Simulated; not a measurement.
# B_i (void) in SiC (P6_3mc), charge 0, part 2 of 2

Wanted: the geometry of B_i (void) at charge 0 in SiC (P6_3mc), and the states that it brings. We take a cell of 108 host atoms with 1 B put in.

Plane-wave PAW DFT, r2SCAN; relaxation and single points of a defect supercell.

So far: Set-up; Relaxing the atoms, r2SCAN.

### Step 3. Levels and charges at this geometry

Level of this step: plane-wave PAW DFT, r2SCAN; single point of a neutral defect supercell on the structure relaxed with r2SCAN; PAW set soft_1.

Defect states can disperse in a cell of this size, so the energy is taken again at a 2×2×2 shifted mesh, on the relaxed structure. This run also reports how far each state near the gap is spread, and the spin density at the nuclei.

The sampling is now a 2×2×2 shifted mesh.

Input file q0_M1.point/input.yaml:

```yaml
crystal:
  checkpoint: "../q0_M1.relax.run"
  host: checkpoint
basis:
  ecutwfc: 500
  xc_grid: 2
hamiltonian:
  xc: r2scan
  pseudopotentials: { kind: paw, paw: { folder: soft_1 } }
kpoints:
  mp_grid: { grid: [2, 2, 2], shift: [0.5, 0.5, 0.5] }
magnetization:
  spin_polarized: true
  initial_magnetization: 1
  spin_locking: { lock_magnetization: hard }
scf:
  occupations: { method: fermi_dirac, width: 0.01 }
  max_iter: 80
output:
  forces: true
  eigenvalues: true
  charged_corrections:
    epsilon: [7.09, 7.09, 7.35]
    static_epsilon: [10.43, 10.43, 10.95]
    defect_position: [0.111111, 0.222222, 0.437048]
  eigenstates: { localisation: true }
  populations: true
  efg: {}
checkpoint:
  read: "../q0_M1.relax.run"
  write: "../q0_M1.point.run"
  compress: false
  write_wavefunctions: false
  write_every: 100000
```

Command:

```sh
$ dft run input.yaml --threads 4 --pin off --max-ram 15073MiB --backend cpu --events-out ev --progress --plain --runs-dir out
```

Numbers of over 12 decimals in the logs are rounded to 6 here.

The program printed:

```text
[...]
crystal.checkpoint: the structure is that of <dir>, a `relax` run, at its step 9: its result, under r2scan at a charge of 0 e; 109 atoms read, 0 with a starting moment; crystal.structure_sha256 for this input is
[...]
Crystal: 109 atoms, lattice volume = 1116.095 Å³
Basis set: ecut = 500 eV, 28399 PW (Γ), exchange–correlation on 144×144×240 points (8 copies of the dense FFT grid, shifted against one another)
Bands: 327, of which v1, the nominal top of the filled ones, is band 218 counted from 1 (217 counted from 0)
Symmetry: 1 space group operations
[...]
k-points: 4 of 8 (time reversal used)
[...]
Stability of the state it starts from, as read at its close in the collinear treatment: not read, because the mixer in use, unlike msr1, does not test its closes by its own steps (another_mixer); its run was given moments
Starting moments: Σ|m| = 1 μB on 109 of 109 sites; this step starts from the density that it was given
[...]
SCF iter  11: F=-48281.722783 eV  HF=-48281.722783 eV  |F-HF|=1.18e-9  |Δ(HF+E_count)|=   2.18e-9  Δρ=4.95e-7 (↑4.91e-7 ↓4.95e-7)  dr2=8.18e-9  dr2_τ=3.76e-11  dr2_m=2.05e-10  M=1.000 μB ∫|m|=1.087 μB  ethr=5.82e-12  ⟨swp⟩=3.1  Hψ=5857  notcnv=0
SCF 1 converged in 11 iterations: F = -48281.722783 eV  dr2 = 8.18e-9
[...]
this state was not tested for a lower state beside it, because the mixer in use, unlike msr1, does not test its closes by its own steps (another_mixer; see scf.mixing.algorithm and scf.lower_state_search)
SCF converged after 11 iterations
Magnetization: 1.0000 μB (218.0000 up, 217.0000 down)
Absolute magnetization: 1.0901 μB (∫|ρ↑−ρ↓|, with the PAW one-centre terms)
[...]
Per-site moments (μB) at R_I (Å): [(0.000310039, 0.775707), (0.00445183, 0.755069), (0.000345293, 0.771274), [... 106 left out ...]
Free energy (F): -48281.722783 eV
[...]
Internal energy: -48281.722782 eV  (E = F + TS)
E sigma→0 (E₀):  -48281.722783 eV
Entropy (-TS):   -0.000001 eV (-0.000 meV/atom)
Fermi energy:    11.999765 (↑ 12.156483, ↓ 11.340908) eV
[...]
--- Forces (eV/Å), atoms counted from 1 ---
  atom   1  Si     0.04570045    -0.02167747     0.03779508
  atom   2  Si    -0.15885822     0.11134202     0.14081825
  [... 2 atoms left out ...]
  atom   5  Si     0.06896762     0.05149966    -0.04491622
  [... 2 atoms left out ...]
  atom   8  C      0.07745143     0.06365329     0.06549433
  [... 2 atoms left out ...]
  atom  11  C     -0.01060815     0.00080857     0.01506901
  [... 5 atoms left out ...]
  atom  17  Si     0.06234954    -0.04940926    -0.00159737
  [... 2 atoms left out ...]
  atom  20  C      0.15565451    -0.08668732    -0.01407173
  [... 2 atoms left out ...]
  atom  23  C      0.01272093     0.01609988    -0.08987689
  [... 29 atoms left out ...]
  atom  53  Si    -0.00494962    -0.07374626    -0.04305362
  [... 2 atoms left out ...]
  atom  56  C      0.01773493    -0.06948925     0.06721895
  [... 26 atoms left out ...]
  atom  83  C     -0.01821606     0.01816580    -0.08691464
  [... 25 atoms left out ...]
  atom 109  B      0.04913843    -0.03896770    -0.06314632
  max |Σ_I F_I| component: 2.84e-2 eV/Å
--- PAW observables at the nuclei: V_zz in 10²¹ V/m², potentials from the cell's mean, atoms counted from 1 ---
  [... 8 lines on atoms farther from the defect left out ...]
  atom   5  Si V_zz =    +2.403303   η = 0.5449   by run symmetry: allowed
            electrostatic potential = -1361.393421 V   contact ρ = 12850.475293 e/Å³   contact ρ_s (e/Å³): all electrons +0.000995, valence +0.001378
  [... 4 lines on atoms farther from the defect left out ...]
  atom   8  C  V_zz =    +1.643796   η = 0.4426   by run symmetry: allowed
[...]
atom  11  C  V_zz =    -0.148230   η = 0.3670   by run symmetry: allowed
[...]
atom  17  Si V_zz =    +2.408142   η = 0.5121   by run symmetry: allowed
[...]
atom  20  C  V_zz =    +1.628451   η = 0.4297   by run symmetry: allowed
[...]
atom  23  C  V_zz =    -0.221474   η = 0.1999   by run symmetry: allowed
[...]
atom  53  Si V_zz =    +2.411668   η = 0.5513   by run symmetry: allowed
[...]
atom  56  C  V_zz =    +1.635199   η = 0.4441   by run symmetry: allowed
[...]
atom  83  C  V_zz =    -0.228613   η = 0.1622   by run symmetry: allowed
[...]
atom 109  B  V_zz =    -2.289832   η = 0.0170   by run symmetry: allowed
[...]
--- Band table (eV; the first three rows and the last of 8) ---
[...]
[... further k-points left out ...]
--- Löwdin populations: 109 sites ---
  site symbol       q [e]    m [muB]
     0     Si      2.9328     0.0007
     1     Si      2.8613     0.0200
  [... 2 atoms left out ...]
     4     Si      2.9112     0.0009
  [... 2 atoms left out ...]
     7      C      4.8655     0.0190
  [... 2 atoms left out ...]
    10      C      4.9796     0.0007
  [... 5 atoms left out ...]
    16     Si      2.9102     0.0001
  [... 2 atoms left out ...]
    19      C      4.8615     0.0100
  [... 2 atoms left out ...]
    22      C      4.9812     0.0023
  [... 29 atoms left out ...]
    52     Si      2.9111     0.0008
  [... 2 atoms left out ...]
    55      C      4.8647     0.0192
  [... 26 atoms left out ...]
    82      C      4.9811     0.0025
  [... 25 atoms left out ...]
   108      B      3.2455     0.0381
  spilling = 0.010691 (of n_electrons = 435.000000)
```

It took 8.8 min on 4 threads of Arm Neoverse V2, shared host; peak memory 9.2 GiB; 33 min of CPU time.

Under r2SCAN at a 2×2×2 shifted mesh the largest force component on this structure is 0.32 eV/Å, so it isn't at rest in these settings.

States next to the filling edge at the first k-point, on the run's own zero (eigenstates.tsv). The participation number counts the atoms that a state is spread over, of 109; bands count from 0.

| spin | band | energy (eV) | occupation | participation | largest share on | share |
| --- | --- | --- | --- | --- | --- | --- |
| down | 211 | 8.822 | 1.00 | 61.3 | C59 | 0.04 |
| down | 212 | 8.954 | 1.00 | 72.1 | C79 | 0.03 |
| down | 213 | 9.006 | 1.00 | 67.7 | C33 | 0.03 |
| down | 214 | 9.098 | 1.00 | 70.2 | C48 | 0.02 |
| down | 215 | 9.215 | 1.00 | 70.8 | C105 | 0.02 |
| down | 216 | 10.709 | 1.00 | 10.7 | B109 | 0.27 |
| down | 217 | 12.158 | 0.00 | 67.4 | Si86 | 0.03 |
| down | 218 | 12.339 | 0.00 | 71.7 | Si76 | 0.03 |
| down | 219 | 12.585 | 0.00 | 76.8 | Si99 | 0.02 |
| down | 220 | 12.703 | 0.00 | 85.9 | Si39 | 0.02 |
| down | 221 | 12.966 | 0.00 | 99.1 | Si14 | 0.02 |
| up | 212 | 8.948 | 1.00 | 72.0 | C79 | 0.03 |
| up | 213 | 9.000 | 1.00 | 67.4 | C33 | 0.04 |
| up | 214 | 9.092 | 1.00 | 70.1 | C48 | 0.02 |
| up | 215 | 9.210 | 1.00 | 70.4 | C105 | 0.02 |
| up | 216 | 10.687 | 1.00 | 10.7 | B109 | 0.27 |
| up | 217 | 12.032 | 1.00 | 60.6 | Si86 | 0.03 |
| up | 218 | 12.281 | 0.00 | 68.5 | Si76 | 0.03 |
| up | 219 | 12.563 | 0.00 | 71.9 | Si99 | 0.03 |
| up | 220 | 12.674 | 0.00 | 90.6 | Si39 | 0.02 |
| up | 221 | 12.914 | 0.00 | 98.7 | Si14 | 0.02 |
| up | 222 | 13.182 | 0.00 | 38.4 | B109 | 0.10 |

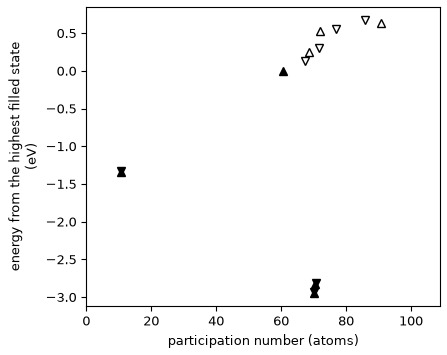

States next to the filling edge at the first k-point: energy against spread. Filled marks are occupied, open marks empty; triangles up and down are the spins.

Valence electrons by atom (Löwdin), nearest atoms first, with the excess over far atoms of the same element, which can also hold differences between inequivalent host sites (the log counts sites from 0):

| atom | distance from the centre (Å) | electrons | excess |
| --- | --- | --- | --- |
| B109 | 0.50 | 3.246 | - |
| C56 | 1.93 | 4.865 | -0.114 |
| C8 | 1.93 | 4.865 | -0.113 |
| C20 | 1.96 | 4.861 | -0.117 |
| Si53 | 1.97 | 2.911 | -0.031 |
| Si5 | 1.97 | 2.911 | -0.031 |
| Si17 | 1.98 | 2.910 | -0.032 |
| C11 | 2.43 | 4.980 | 0.001 |

The atoms' spheres hold 0.21 of the 1 μB, none over 0.02 μB.

Contact couplings A = (2/3) μ0 ge μB gN μN ρs / (2S h), for each element's most abundant magnetic isotope:

| atom | isotope | distance from the centre (Å) | contact spin density (e/Å³) | A (MHz) |
| --- | --- | --- | --- | --- |
| Si98 | 29Si | 3.91 | 0.355 | -46.8 |
| Si50 | 29Si | 3.90 | 0.353 | -46.5 |
| C56 | 13C | 1.93 | 0.277 | 46.1 |
| C8 | 13C | 1.93 | 0.276 | 46.0 |
| C96 | 13C | 8.00 | 0.216 | 36.0 |
| B109 | 11B | 0.50 | 0.164 | 34.8 |
| C46 | 13C | 5.83 | 0.172 | 28.7 |
| C34 | 13C | 5.83 | 0.172 | 28.6 |
| C20 | 13C | 1.96 | 0.168 | 27.9 |
| C70 | 13C | 5.83 | 0.167 | 27.9 |

From the caveats of place-levels on the r2SCAN run of this state at a 2×2×2 shifted mesh, each cut to its opening words:

- charge 0 (1 μB): its alignment with the host at atomic sites is doubtful: the mean over the far sites moves by -0.0968 eV from their farther parts to their nearer, more than [...]
- charge 0 (1 μB): its sublattices stand up to 0.0308 Å off the host's, which by the two runs' forces adds about +0.02 eV to its energy against the host's, and moves the band [...]
- charge 0 (1 μB): its moments are held at its close (magnetization.spin_locking), by a field of 0.034 eV a Bohr magneton, and its energy and levels are of the state that this [...]
- charge 0 (1 μB): flagged: stability check not made

### Step 4. What came out

| Property | Result |
| --- | --- |
| charge | 0 |
| total moment | 1.00 μB, locked in the input |
| energy gained in the first finished relaxation of this state as set up | 5.66 eV, from the start as set up |
| largest displacement from the places given at the start | 0.50 Å |
| neighbours of B109 | C 1.75, C 1.76, C 1.76, Si 2.21, Si 2.21, Si 2.22, Si 2.25, Si 2.27, Si 2.27 Å |
| states at the filling edge | highest filled above lowest empty |

At charge 0 the cell relaxes by 5.66 eV from its start (a figure that depends in part on that start) in its first finished relaxation; after the last one (r2SCAN) atoms stand up to 0.50 Å from the places given at the start. place-levels (r2SCAN) holds charge 0 at 1 μB, and puts (+1/0) at 2.34 eV and (0/−1) at 2.43 eV (with band filling) above the valence top, with a gap of 2.37 eV. The energy fell by 5.664 eV from the randomly displaced start; against the sites as typed, B109 ends farthest off, by 0.50 Å, once the mean shift is taken out. Under r2SCAN at a 2×2×2 shifted mesh, the highest filled level lies above the lowest empty one, over k-points or spin channels, under a smearing of 0.01 eV. Under r2SCAN the spin or a carrier reads as spread out; as far as it is, those hyperfine couplings shrink as the cell grows and aren't those of a centre alone. Limits: r2SCAN makes the gap too small and tends to spread out bound carriers; force components of up to 0.32 eV/Å remain in a run at the final settings.

[Logs are printed without paths, hosts, clocks, repeated set-up lines and the standing remarks that a program may print on its own settings, such as how far it seeks lower states.]

[Hosts, paths, dates, database ids (printed as entryN), source tags and the programs' standing remarks are cut or masked in the printed files.]

[A defect's name tells the site on which it was built; relaxed atoms can leave that site.]

[For some hosts the program warned that the k-mesh of the response run may be too coarse for force constants and the static dielectric constant; such warnings are not shown here.]
